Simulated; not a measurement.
Input

```
crystal:
  lattice:
    - [3.4903810428, 0.0, 0.0]
    - [-1.7451905214, 3.0227586519, 0.0]
    - [0.0, 0.0, 29.7569771297]
  atoms:
    - { symbol: Br, position: [0.0, 0.0, 0.1512250381] }
    - { symbol: Zr, position: [0.3333333333, 0.6666666667, 0.2149475782] }
    - { symbol: Zr, position: [0.6666666667, 0.3333333333, 0.2934538128] }
    - { symbol: Br, position: [0.0, 0.0, 0.3571763529] }
    - { symbol: Br, position: [0.0, 0.1666666667, 0.4741237157] }
    - { symbol: Zr, position: [-0.3333333333, -0.5, 0.5378462558] }
    - { symbol: Zr, position: [-0.6666666667, -0.1666666667, 0.6163524904] }
    - { symbol: Br, position: [0.0, 0.1666666667, 0.6800750305] }
basis:
  ecutwfc: 420
kpoints:
  mp_grid: { grid: [12, 12, 1] }
hamiltonian:
  xc: pbe
  dispersion: d3bj
scf:
  occupations: { method: gaussian, width: 0.1 }
output:
  forces: true
  eigenvalues: true
  write_density: true
  write_potential: true
  elf: true
  volumetric_format: npy
efield:
  axis: 3
  dipole_correction: true
  ramp_width: 0.04
```

Launched as:

```sh
dft run input.yaml --threads 1 --pin off --max-ram 3072MiB --backend cpu --events-out ev --progress --plain --runs-dir out
```

All numbers below come from DFT PBE+D3(BJ), scalar-relativistic, plane waves, PAW.

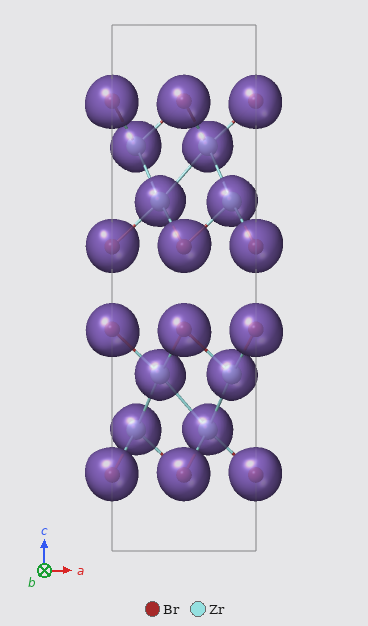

ZrBr (slab). Isosurface of the valence electron density at 0.4 e/Å³ (purple), seen along the b axis. Sticks mark near contacts.

Question: What does this surface tell about the bonding?

Answer: At this value the density breaks into separate islands; it holds about 70 % of the electrons treated as valence (semicore included). It bridges none of the near contacts. It is pinched off along the shortest Zr–Br (2.77 Å) and Zr–Zr (3.09 Å) contacts. On the grid the lowest density along these lines, outside the cores, is 0.29 e/Å³ (Zr–Br, 2.77 Å) and 0.19 e/Å³ (Zr–Zr, 3.09 Å).

Question: Does the calculation give a band gap?

Answer: It is metallic or semimetallic at this level of theory: no gap opens.

The PBE+D3(BJ) single point behind this (8 atoms in its input) took 60 s (wall time) on one thread of Intel Xeon 6975P-C (Granite Rapids), with a peak memory of 0.96 GiB. The host was shared, and the program was a development build.
